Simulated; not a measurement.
# Sc4SiN: one candidate of a structure search, part 2 of 3

The task: take a trial cell of Sc4SiN to zero force and stress.

DFT PBE, scalar-relativistic, plane waves, PAW. The steps go on from the part before.

**4. Coarse relaxation**

input.yaml

```yaml
crystal:
  lattice:
    - [0.0, 3.57803075, 3.57803075]
    - [3.57803075, 0.0, 3.57803075]
    - [3.57803075, 3.57803075, 0.0]
  atoms:
    - { symbol: Sc, position: [0.625308, 0.625308, 0.124076] }
    - { symbol: Sc, position: [0.625308, 0.625308, 0.625308] }
    - { symbol: Sc, position: [0.124076, 0.625308, 0.625308] }
    - { symbol: Sc, position: [0.625308, 0.124076, 0.625308] }
    - { symbol: Si, position: [0.0, 0.0, 0.0] }
    - { symbol: "N", position: [0.25, 0.25, 0.25] }
basis:
  ecutwfc: 420
kpoints:
  mp_grid: { grid: [4, 4, 4] }
hamiltonian:
  xc: pbe
scf:
  occupations: { method: gaussian, width: 0.1 }
  lower_state_search: "off"
output:
  forces: true
  stress: true
  eigenvalues: true
relax:
  adjacent_minimum: "off"
  f_tol: 0.04
  max_steps: 70
  cell: { stress_tol: 0.4 }
```

Started as:

```sh
dft run input.yaml --threads 1 --pin off --max-ram 2560MiB --backend cpu --events-out ev --progress --plain --runs-dir out
```

What it wrote:

```text
Warning: RAYON_NUM_THREADS=1 ignored (pool sized by the plan → 1); use --threads N
Engine: dft, x86_64-unknown-linux-gnu
Pseudopotentials: kind: paw
Pseudopotential: Sc, paw, valence charge 11, recommended cutoff 420 eV (normal), Sc.paw
Pseudopotential: Si, paw, valence charge 4, recommended cutoff 420 eV (normal), Si.paw
Pseudopotential: N, paw, valence charge 5, recommended cutoff 420 eV (normal), N.paw
Functional definition: PBE
  parameter kappa = 0.804
  parameter beta = 0.06672455060314922
  exchange = pbe_x(kappa = kappa, mu = beta*pi^2/3)
  correlation = pbe_c(beta = beta)
Crystal: 6 atoms, lattice volume = 91.614 Å³
Basis set: ecut = 420 eV, 1807 PW (Γ), exchange–correlation on 72×72×72 points (8 copies of the dense FFT grid, shifted against one another)
Bands: 33, of which v1, the nominal top of the filled ones, is band 27 counted from 1 (26 counted from 0)
Symmetry: 24 space group operations
Space group: F-43m (ITA 216), of the structure as read, at distance tolerance 4.5e-5 Å
k-points: 8 of 64 (time reversal used)
Non-local potential: Sc, projectors of the file, l = 0: 3, l = 1: 2, l = 2: 3, l = 3: 1
Non-local potential: Si, projectors of the file, l = 0: 2, l = 1: 2, l = 2: 2
Non-local potential: N, projectors of the file, l = 0: 2, l = 1: 2, l = 2: 1
PAW form: soft (Blöchl's): semilocal exchange-correlation on the pseudo side does not see the compensation charge
PAW one-centre angular grid: Sc, 590 points (default); XC on 64 Gauss nodes
PAW one-centre angular grid: Si, 110 points (default); XC on 64 Gauss nodes
PAW one-centre angular grid: N, 110 points (default); XC on 64 Gauss nodes
Initial density: superposition of atomic densities (neutral atoms: chi_scale 0, normalization atom), corrected by the library's trained network
Initial wavefunctions: pseudopotential atomic-orbital guess
Functional: x = pbe(κ = 0.804, μ = 0.2195149727645171), c = pbe(β = 0.06672455060314922)
SCF iter   1: F=—  HF=-9556.509547 eV  |F-HF|=—  |Δ(HF+E_count)|=         —  Δρ=1.18e-2  dr2=2.39e-1  ethr=1.77e-3  ⟨swp⟩=5.0  Hψ=1108  notcnv=0
preconditioner: auto → Kerker (q_TF=auto, 2.490 Å⁻¹)  [metal: Δε(μ)=0.054 eV  Ē_g=4.663 eV  σ=0.100 eV  W_gap=0.30  n_scr=26 (ndim 8)  ℏωp=17.8 eV  f_vac=0.000  D(μ)=4.16/eV (n_scr^D=26)]
SCF iter   2: F=—  HF=-9556.487798 eV  |F-HF|=—  |Δ(HF+E_count)|=   2.17e-2  Δρ=4.49e-3  dr2=3.98e-2  ethr=4.51e-4  ⟨swp⟩=1.4  Hψ=332  notcnv=0
SCF iter   3: F=—  HF=-9556.482508 eV  |F-HF|=—  |Δ(HF+E_count)|=   5.29e-3  Δρ=1.13e-3  dr2=2.42e-3  ethr=7.50e-5  ⟨swp⟩=2.0  Hψ=322  notcnv=0
SCF iter   4: F=—  HF=-9556.482055 eV  |F-HF|=—  |Δ(HF+E_count)|=   4.53e-4  Δρ=1.85e-4  dr2=2.87e-5  ethr=4.57e-6  ⟨swp⟩=2.0  Hψ=334  notcnv=0
SCF iter   5: F=—  HF=-9556.482088 eV  |F-HF|=—  |Δ(HF+E_count)|=   3.21e-5  Δρ=4.00e-5  dr2=1.61e-6  ethr=5.42e-8  ⟨swp⟩=2.1  Hψ=327  notcnv=0
SCF iter   6: F=-9556.482088 eV  HF=-9556.482088 eV  |F-HF|=9.16e-9  |Δ(HF+E_count)|=   2.85e-7  Δρ=8.72e-6  dr2=6.18e-8  ethr=1.89e-10  ⟨swp⟩=10.0  Hψ=1123  notcnv=0
SCF 1 converged in 6 iterations: F = -9556.482088 eV  dr2 = 6.18e-8
relax step   1: F+E_penalty+E_count = -9556.48208784 eV  Δ(F+E_penalty+E_count) = +0.000e0 eV  max|allowed force component| = 1.070e-1 eV/Å  Δτ_max = 0.0000 Å  P = +17.763 GPa  Ω = 91.614 Å³  (6 SCF iters, dr2 threshold 1.00e-7 eV, accepted)
Crystal: 6 atoms, lattice volume = 105.676 Å³
Basis set: ecut = 420 eV, 2085 PW (Γ), exchange–correlation on 72×72×72 points (8 copies of the dense FFT grid, shifted against one another)
Initial density: handed on by an earlier stage of this run
Initial wavefunctions: those handed on with the density
SCF iter   1: F=—  HF=-9557.886235 eV  |F-HF|=—  |Δ(HF+E_count)|=         —  Δρ=3.90e-2  dr2=3.94e0  ethr=3.10e-3  ⟨swp⟩=6.5  Hψ=973  notcnv=0
preconditioner: auto → Resta (q_TF=auto, 2.432 Å⁻¹)  ε∞=13.5  [insulator: Δε(μ)=0.149 eV  Ē_g=4.680 eV  σ=0.100 eV  W_gap=0.60  n_scr=26 (ndim 8)  ℏωp=16.6 eV  f_vac=0.000  D(μ)=3.98/eV (n_scr^D=26)  ε∞_Penn≈13.5]
SCF iter   2: F=—  HF=-9557.470773 eV  |F-HF|=—  |Δ(HF+E_count)|=   4.15e-1  Δρ=1.00e-2  dr2=4.06e-1  ethr=3.10e-3  ⟨swp⟩=2.0  Hψ=363  notcnv=0  defer=7
preconditioner: auto → Kerker (q_TF=auto, 2.432 Å⁻¹)  [metal: Δε(μ)=0.058 eV  Ē_g=4.463 eV  σ=0.100 eV  W_gap=0.31  n_scr=26 (ndim 8)  ℏωp=16.6 eV  f_vac=0.000  D(μ)=4.46/eV (n_scr^D=26)]
SCF iter   3: F=—  HF=-9557.408094 eV  |F-HF|=—  |Δ(HF+E_count)|=   6.27e-2  Δρ=4.51e-3  dr2=3.35e-2  ethr=7.66e-4  ⟨swp⟩=2.1  Hψ=340  notcnv=0  defer=7
SCF iter   4: F=—  HF=-9557.398926 eV  |F-HF|=—  |Δ(HF+E_count)|=   9.17e-3  Δρ=1.22e-3  dr2=4.47e-3  ethr=6.32e-5  ⟨swp⟩=2.0  Hψ=366  notcnv=0  defer=7
SCF iter   5: F=—  HF=-9557.398421 eV  |F-HF|=—  |Δ(HF+E_count)|=   5.05e-4  Δρ=5.77e-4  dr2=7.18e-4  ethr=8.43e-6  ⟨swp⟩=2.0  Hψ=323  notcnv=0  defer=7
SCF iter   6: F=—  HF=-9557.398356 eV  |F-HF|=—  |Δ(HF+E_count)|=   6.48e-5  Δρ=6.81e-5  dr2=6.15e-6  ethr=1.35e-6  ⟨swp⟩=2.0  Hψ=299  notcnv=0  defer=7
SCF iter   7: F=—  HF=-9557.398353 eV  |F-HF|=—  |Δ(HF+E_count)|=   2.60e-6  Δρ=2.66e-5  dr2=1.78e-6  ethr=1.13e-9  ⟨swp⟩=10.1  Hψ=1262  notcnv=0
SCF iter   8: F=-9557.398353 eV  HF=-9557.398353 eV  |F-HF|=4.40e-8  |Δ(HF+E_count)|=   1.48e-7  Δρ=5.36e-6  dr2=5.42e-8  ethr=1.13e-9  ⟨swp⟩=4.1  Hψ=765  notcnv=0
SCF 2 converged in 8 iterations: F = -9557.398353 eV  dr2 = 5.42e-8
relax step   2: F+E_penalty+E_count = -9557.39835302 eV  Δ(F+E_penalty+E_count) = -9.163e-1 eV  max|allowed force component| = 2.455e-2 eV/Å  Δτ_max = 0.0069 Å  P = +4.640 GPa  Ω = 105.676 Å³  energy of the carried Pulay correction = -1.113e-2 eV  (8 SCF iters, dr2 threshold 6.00e-7 eV, accepted)
Crystal: 6 atoms, lattice volume = 111.726 Å³
Basis set: ecut = 420 eV, 2133 PW (Γ), exchange–correlation on 72×72×72 points (8 copies of the dense FFT grid, shifted against one another)
iter 1 solved again at ethr=1.34e-3 eV; its pass at ethr=3.10e-3 eV (dr2=7.08e-1 eV) is discarded
SCF iter   1: F=—  HF=-9557.570080 eV  |F-HF|=—  |Δ(HF+E_count)|=         —  Δρ=1.61e-2  dr2=7.09e-1  ethr=1.34e-3  ⟨swp⟩=1.1  Hψ=1339  notcnv=0
preconditioner: auto → Resta (q_TF=auto, 2.409 Å⁻¹)  ε∞=14.9  [insulator: Δε(μ)=0.130 eV  Ē_g=4.322 eV  σ=0.100 eV  W_gap=0.62  n_scr=26 (ndim 8)  ℏωp=16.1 eV  f_vac=0.000  D(μ)=4.87/eV (n_scr^D=50)  ε∞_Penn≈14.9]
SCF iter   2: F=—  HF=-9557.507863 eV  |F-HF|=—  |Δ(HF+E_count)|=   6.22e-2  Δρ=3.97e-3  dr2=6.55e-2  ethr=1.34e-3  ⟨swp⟩=1.9  Hψ=302  notcnv=0
preconditioner: auto → Kerker (q_TF=auto, 2.409 Å⁻¹)  [metal: Δε(μ)=0.074 eV  Ē_g=4.255 eV  σ=0.100 eV  W_gap=0.38  n_scr=26 (ndim 8)  ℏωp=16.1 eV  f_vac=0.000  D(μ)=4.95/eV (n_scr^D=50)]
SCF iter   3: F=—  HF=-9557.499135 eV  |F-HF|=—  |Δ(HF+E_count)|=   8.73e-3  Δρ=1.43e-3  dr2=4.78e-3  ethr=1.24e-4  ⟨swp⟩=1.8  Hψ=283  notcnv=0
SCF iter   4: F=—  HF=-9557.498066 eV  |F-HF|=—  |Δ(HF+E_count)|=   1.07e-3  Δρ=3.88e-4  dr2=2.73e-4  ethr=9.02e-6  ⟨swp⟩=2.0  Hψ=357  notcnv=0
SCF iter   5: F=—  HF=-9557.498001 eV  |F-HF|=—  |Δ(HF+E_count)|=   6.54e-5  Δρ=8.43e-5  dr2=1.27e-5  ethr=5.15e-7  ⟨swp⟩=2.0  Hψ=356  notcnv=0
SCF iter   6: F=-9557.498001 eV  HF=-9557.498001 eV  |F-HF|=3.00e-8  |Δ(HF+E_count)|=   1.33e-7  Δρ=2.02e-5  dr2=3.67e-7  ethr=1.13e-9  ⟨swp⟩=5.4  Hψ=1251  notcnv=0
SCF 3 converged in 6 iterations: F = -9557.498001 eV  dr2 = 3.67e-7
relax step   3: F+E_penalty+E_count = -9557.49800066 eV  Δ(F+E_penalty+E_count) = -9.965e-2 eV  max|allowed force component| = 5.577e-3 eV/Å  Δτ_max = 0.0024 Å  P = +1.006 GPa  Ω = 111.726 Å³  energy of the carried Pulay correction = -1.545e-2 eV  (6 SCF iters, dr2 threshold 6.00e-7 eV, accepted)
[... 11 lines left out ...]
relax step   4: F+E_penalty+E_count = -9557.50281482 eV  Δ(F+E_penalty+E_count) = -4.814e-3 eV  max|allowed force component| = 1.232e-3 eV/Å  Δτ_max = 0.0001 Å  P = +0.083 GPa  Ω = 113.523 Å³  energy of the carried Pulay correction = -1.668e-2 eV  (6 SCF iters, dr2 threshold 6.00e-7 eV, accepted)
[... 13 lines left out ...]
relax step   5: F+E_penalty+E_count = -9557.53965350 eV  Δ(F+E_penalty+E_count) = -3.684e-2 eV  max|allowed force component| = 1.363e-3 eV/Å  Δτ_max = 0.0000 Å  P = +0.436 GPa  Ω = 113.523 Å³  stress off target by 4.36e-1 GPa  SCF on the basis re-selected at this cell (its energy is not comparable with the rows above)  (6 SCF iters)
[... 12 lines left out ...]
relax step   6: F+E_penalty+E_count = -9557.54035689 eV  Δ(F+E_penalty+E_count) = -7.034e-4 eV  max|allowed force component| = 1.285e-3 eV/Å  Δτ_max = 0.0002 Å  P = +0.036 GPa  Ω = 114.390 Å³  energy of the carried Pulay correction = -5.672e-4 eV  (6 SCF iters, dr2 threshold 4.75e-7 eV, accepted)
iter 1 solved again at ethr=5.98e-7 eV; its pass at ethr=3.10e-3 eV (dr2=3.17e-4 eV) is discarded
SCF iter   1: F=—  HF=-9557.541092 eV  |F-HF|=—  |Δ(HF+E_count)|=         —  Δρ=2.70e-5  dr2=2.32e-7  ethr=5.98e-7  ⟨swp⟩=3.0  Hψ=1722  notcnv=0
eigensolver tolerance schedule: the retry pair's looser diagonalisation over-reported the residual by 1366.53 of it (diagonalisation noise at 0.36 of the residual, at the tolerance the schedule requests for it); recorded, not acted on — ethr = c·dr2/N_el stays at c = 1.0e-1
preconditioner: auto → Kerker (q_TF=auto, 2.400 Å⁻¹)  [metal: Δε(μ)=0.093 eV  Ē_g=4.155 eV  σ=0.100 eV  W_gap=0.48  n_scr=26 (ndim 8)  ℏωp=15.9 eV  f_vac=0.000  D(μ)=5.15/eV (n_scr^D=58)]
SCF iter   2: F=—  HF=-9557.541102 eV  |F-HF|=—  |Δ(HF+E_count)|=   9.69e-6  Δρ=1.32e-5  dr2=2.75e-8  ethr=4.37e-10  ⟨swp⟩=2.5  Hψ=359  notcnv=0
iter 3 did not close the SCF: its close was put off for the readings that it lacked (scf_convergence_deferred on its scf_iter line)
SCF iter   3: F=-9557.541102 eV  HF=-9557.541102 eV  |F-HF|=3.16e-9  |Δ(HF+E_count)|=   1.11e-7  Δρ=2.67e-6  dr2=2.74e-9  ethr=5.20e-11  ⟨swp⟩=2.0  Hψ=349  notcnv=0
iter 4 did not close the SCF: its close was put off for the readings that it lacked (scf_convergence_deferred on its scf_iter line)
SCF iter   4: F=-9557.541102 eV  HF=-9557.541102 eV  |F-HF|=2.00e-11  |Δ(HF+E_count)|=   4.28e-9  Δρ=2.99e-7  dr2=9.66e-11  ethr=5.18e-12  ⟨swp⟩=2.0  Hψ=351  notcnv=0
iter 5 did not close the SCF: its close was put off for the readings that it lacked (scf_convergence_deferred on its scf_iter line)
SCF iter   5: F=-9557.541102 eV  HF=-9557.541102 eV  |F-HF|=7.28e-12  |Δ(HF+E_count)|=  5.46e-12  Δρ=1.13e-7  dr2=2.53e-11  ethr=1.00e-12  ⟨swp⟩=1.0  Hψ=264  notcnv=0
iter 6 did not close the SCF: its close was put off for the readings that it lacked (scf_convergence_deferred on its scf_iter line)
SCF iter   6: F=-9557.541102 eV  HF=-9557.541102 eV  |F-HF|=5.46e-12  |Δ(HF+E_count)|=  1.82e-12  Δρ=4.10e-8  dr2=2.17e-12  ethr=1.00e-12  ⟨swp⟩=1.0  Hψ=264  notcnv=0
SCF iter   7: F=-9557.541102 eV  HF=-9557.541102 eV  |F-HF|=1.82e-12  |Δ(HF+E_count)|=  1.82e-12  Δρ=9.85e-9  dr2=1.36e-13  ethr=1.00e-12  ⟨swp⟩=1.9  Hψ=595  notcnv=0
SCF 7 converged in 7 iterations: F = -9557.541102 eV  dr2 = 1.36e-13
relax step   7: F+E_penalty+E_count = -9557.54110222 eV  Δ(F+E_penalty+E_count) = -7.453e-4 eV  max|allowed force component| = 1.271e-3 eV/Å  Δτ_max = 0.0000 Å  P = +0.037 GPa  Ω = 114.390 Å³  stress off target by 3.66e-2 GPa  SCF on the basis re-selected at this cell (its energy is not comparable with the rows above)  (7 SCF iters)
basis re-selected at this cell: Δ(F+E_penalty+E_count) = -7.453e-4 eV, ΔP = +0.001 GPa vs the last step (what re-selecting the basis moved, of the pressure what is left beyond the Pulay correction that the steps carried, after the strain that the cell walked since its last selection, with what the two solves' SCF thresholds leave and, on support functions, any second-order correction that the steps lacked; it is no measure of the basis error at this ecutwfc). This SCF's stress stands 3.66e-2 GPa from its target on what of the cell is left free (relax.cell.stress_tol is 4.00e-1 GPa) and its largest allowed force component is 1.27e-3 eV/Å (relax.f_tol is 4.00e-2 eV/Å): within both
SCF converged after 7 iterations
Free energy (F): -9557.541102 eV
Harris-Foulkes:  -9557.541102 eV  (|F-HF|=1.82e-12)
Internal energy: -9557.515360 eV  (E = F + TS)
E sigma→0 (E₀):  -9557.528231 eV
Entropy (-TS):   -0.025742 eV (-4.290 meV/atom)
Fermi energy:    9.588816 eV
--- Per-component energies (eV) ---
  E_band       = -617.791148
  E_kinetic    = 1213.569688
  E_local      = -3892.062938  (includes V_loc(G=0)·N_el)
  E_nonlocal   = 416.092517
  E_hartree    = 1387.567043
  E_xc         = -531.636194
  E_vxc        = -638.625589  (∫ρ·V_xc dr)
  E_paw        = -4465.071235  (= ΣΔE_a)
  E_vpaw       = -491.899036  (= ΣTr[D̂ρ^β])
  E_aug_tail   = 0.000130  (compensation charges beyond the density's cutoff)
  E_ewald      = -3685.974372
  E_smearing   = -0.025742  (= −TS)
  E_closure    = 0.000000  (closes the sum)
  Σ components = -9557.541102   (vs F -9557.541102, Δ=0.00e0)
--- Forces (eV/Å), atoms counted from 1 ---
  atom   1  Sc     0.00127056     0.00127056    -0.00127056
  atom   2  Sc    -0.00127056    -0.00127056    -0.00127056
  atom   3  Sc    -0.00127056     0.00127056     0.00127056
  atom   4  Sc     0.00127056    -0.00127056     0.00127056
  atom   5  Si    -0.00000000     0.00000000     0.00000000
  atom   6  N     -0.00000000     0.00000000     0.00000000
  max |Σ_I F_I| component: 2.37e-16 eV/Å
--- Stress (GPa, compression-positive) ---
        0.036603      -0.000000      -0.000000
       -0.000000       0.036603       0.000000
       -0.000000       0.000000       0.036603
  P = ⅓ Tr σ = 0.0366 GPa (0.366 kbar)
--- Band table (eV; the first three rows and the last of 8) ---
  k-point 0: bands = ["-39.7513", "-39.4357", "-39.4357", "-39.4357", "-19.3651", "-18.6652", "-18.6652", "-18.6652", "-18.4487", "-18.4487", "-17.8818", "-17.8818", "-17.8818", "-17.6457", "-17.6457", "-17.6457", "-2.5671", "2.5846", "6.2869", "6.9415", "6.9415", "6.9415", "8.5106", "8.5106", "8.5106", "8.9366", "8.9366", "8.9366", "9.8539", "9.8539", "11.2929", "12.7679", "12.7679"]
  k-point 1: bands = ["-39.7195", "-39.4696", "-39.4358", "-39.4358", "-19.2285", "-18.6160", "-18.6082", "-18.6082", "-18.4064", "-18.4064", "-17.9691", "-17.9691", "-17.8816", "-17.8623", "-17.6676", "-17.6676", "-2.5198", "2.5931", "6.3611", "7.1251", "7.1251", "7.3299", "8.0317", "8.3677", "8.3677", "9.2835", "9.2835", "9.3738", "10.1822", "10.1822", "11.6768", "11.8090", "11.8090"]
  k-point 2: bands = ["-39.6751", "-39.5161", "-39.4360", "-39.4360", "-19.0791", "-18.5660", "-18.5660", "-18.3887", "-18.2697", "-18.2443", "-18.2443", "-18.1693", "-18.1693", "-17.8814", "-17.6815", "-17.6815", "-2.4736", "2.6493", "5.9199", "7.3414", "7.3414", "7.7809", "8.2999", "8.2999", "9.2466", "9.4748", "9.4748", "9.6204", "10.3154", "10.9201", "10.9870", "10.9870", "11.1611"]
  k-point 7: bands = ["-39.6097", "-39.5825", "-39.4362", "-39.4362", "-18.7726", "-18.7158", "-18.4822", "-18.4629", "-18.2772", "-18.2548", "-18.2224", "-18.2204", "-18.0031", "-18.0016", "-17.7815", "-17.7802", "-2.4511", "2.7265", "6.3655", "6.3822", "7.9393", "8.0183", "8.5470", "8.7042", "9.1215", "9.2999", "9.6433", "9.7410", "10.4101", "10.4844", "10.6979", "11.0751", "11.6018"]
--- Relaxed structure (5 steps of the walk, 5 accepted, 2 SCFs on fresh bases) ---
  F+E_penalty+E_count = -9557.54110222 eV   max|allowed force component| = 1.271e-3 eV/Å   (the final SCF, on the basis selected at the relaxed cell)
  cell:  # Å, volume = 114.3901 Å³
    - [3.082700079901832e-33, 3.8528854222756013, 3.8528854222756013]
    - [3.8528854222756013, -2.2626636433576985e-33, 3.8528854222756013]
    - [3.8528854222756013, 3.8528854222756013, 3.11613845886771e-33]
  atoms:
    - { symbol: Sc, position: [0.6260655328442666, 0.6260655328442666, 0.12180340146720015] }
    - { symbol: Sc, position: [0.6260655328442666, 0.6260655328442666, 0.6260655328442666] }
    - { symbol: Sc, position: [0.12180340146720015, 0.6260655328442666, 0.6260655328442666] }
    - { symbol: Sc, position: [0.6260655328442666, 0.12180340146720015, 0.6260655328442666] }
    - { symbol: Si, position: [-7.764796507112292e-20, -6.37597111559655e-20, 7.638539653338152e-20] }
    - { symbol: N, position: [0.25, 0.25, 0.25] }
```

Run time: 17 s. Hardware: 1 thread of Intel Xeon Platinum 8375C at 2.90GHz (Ice Lake), shared host; peak memory 0.41 GiB.

Relaxation path:

| step | energy from step 1 (eV/cell) | largest force component (eV/Å) | pressure (GPa) | volume (Å³) |
| --- | --- | --- | --- | --- |
| 1 | 0.0000 | 0.1070 | 17.76 | 91.61 |
| 2 | -0.9163 | 0.0245 | 4.64 | 105.68 |
| 3 | -1.0159 | 0.0056 | 1.01 | 111.73 |
| 4 | -1.0207 | 0.0012 | 0.08 | 113.52 |
| 5 | -1.0576 | 0.0014 | 0.44 | 113.52 |
| 6 | -1.0583 | 0.0013 | 0.04 | 114.39 |
| 7 | -1.0590 | 0.0013 | 0.04 | 114.39 |

Step 1 is the start. Steps 5, 7 each repeat the geometry before them on a plane-wave basis chosen anew, so the energy can jump there without any move.

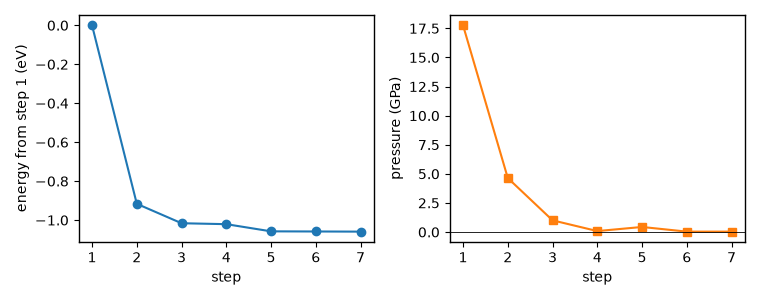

Energy and pressure along the relaxation.

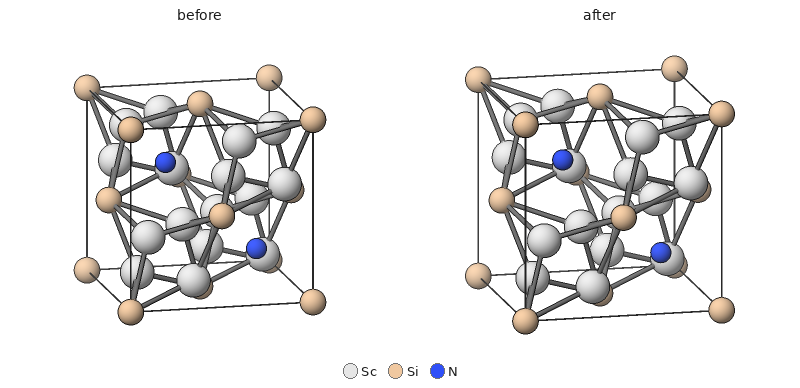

Before and after, at one scale.

Lengths and angles in the start's conventional setting:

|  | before | after | change |
| --- | --- | --- | --- |
| a (Å) | 7.156 | 7.706 | +7.7 % |
| b (Å) | 7.156 | 7.706 | +7.7 % |
| c (Å) | 7.156 | 7.706 | +7.7 % |
| volume (Å³/atom) | 15.27 | 19.07 | +24.9 % |
| shortest distance (Å) | 2.524 | 2.701 | +7.0 % |
| space group (0.01 Å) | F-43m | F-43m | same |

The run keeps the 24 symmetry operations of the start, so it could not have lowered the symmetry.

**5. Spin check on a coarse mesh**

input.yaml

```yaml
crystal:
  lattice:
    - [0.0, 3.8528854223, 3.8528854223]
    - [3.8528854223, 0.0, 3.8528854223]
    - [3.8528854223, 3.8528854223, 0.0]
  atoms:
    - { symbol: Sc, position: [0.3739344672, 0.3739344672, 0.3739344672] }
    - { symbol: Sc, position: [0.3739344672, 0.8781965985, 0.3739344672] }
    - { symbol: Sc, position: [0.3739344672, 0.3739344672, 0.8781965985] }
    - { symbol: Sc, position: [0.8781965985, 0.3739344672, 0.3739344672] }
    - { symbol: Si, position: [0.0, 0.0, 0.0] }
    - { symbol: "N", position: [0.75, 0.75, 0.75], spin: 1.0 }
basis:
  ecutwfc: 420
kpoints:
  mp_grid: { grid: [4, 4, 4] }
hamiltonian:
  xc: pbe
scf:
  occupations: { method: gaussian, width: 0.1 }
  lower_state_search: "off"
output:
  forces: true
  stress: true
  eigenvalues: true
  populations: true
magnetization:
  spin_polarized: true
```

Started as:

```sh
dft run input.yaml --threads 1 --pin off --max-ram 2560MiB --backend cpu --events-out ev --progress --plain --runs-dir out
```

What it wrote, shortened:

```text
[...]
SCF converged after 18 iterations
Magnetization: -0.0000 μB (26.5000 up, 26.5000 down)
Absolute magnetization: 0.0000 μB (∫|ρ↑−ρ↓|, with the PAW one-centre terms)
Spin contamination: 0.0000 ħ² per cell (⟨S²⟩ above its minimum at these occupations)
[...]
       -0.000000       0.036585       0.000000
       -0.000000       0.000000       0.036585
  P = ⅓ Tr σ = 0.0366 GPa (0.366 kbar)
--- Band table (eV; the first three rows and the last of 16) ---
[...]
--- Löwdin populations: 6 sites ---
  site symbol       q [e]    m [muB]
     0     Sc     10.6091    -0.0000
     1     Sc     10.6091    -0.0000
     2     Sc     10.6091    -0.0000
     3     Sc     10.6091    -0.0000
     4     Si      4.5391     0.0000
     5      N      5.7616     0.0000
  spilling = 0.004960 (of n_electrons = 53.000000)
```

It took 14 s on 1 thread of Intel Xeon Platinum 8375C at 2.90GHz (Ice Lake), shared host; peak memory 0.42 GiB.

Site by site:

```csv
atom,Löwdin electrons
Sc1,10.61
Sc2,10.61
Sc3,10.61
Sc4,10.61
Si5,4.54
N6,5.76
```

The Löwdin counts miss 0.26 of the 53 electrons, which the atomic orbitals do not span, so they are no charges.

The same cell is solved with trial moments on N. The largest site moment that stays is 0.00 μB and the cell's total 0.00 μB. The workflow keeps spin only above 0.25 μB on a site, so the next run goes without spin.

(Continued in part 3 of 3.)
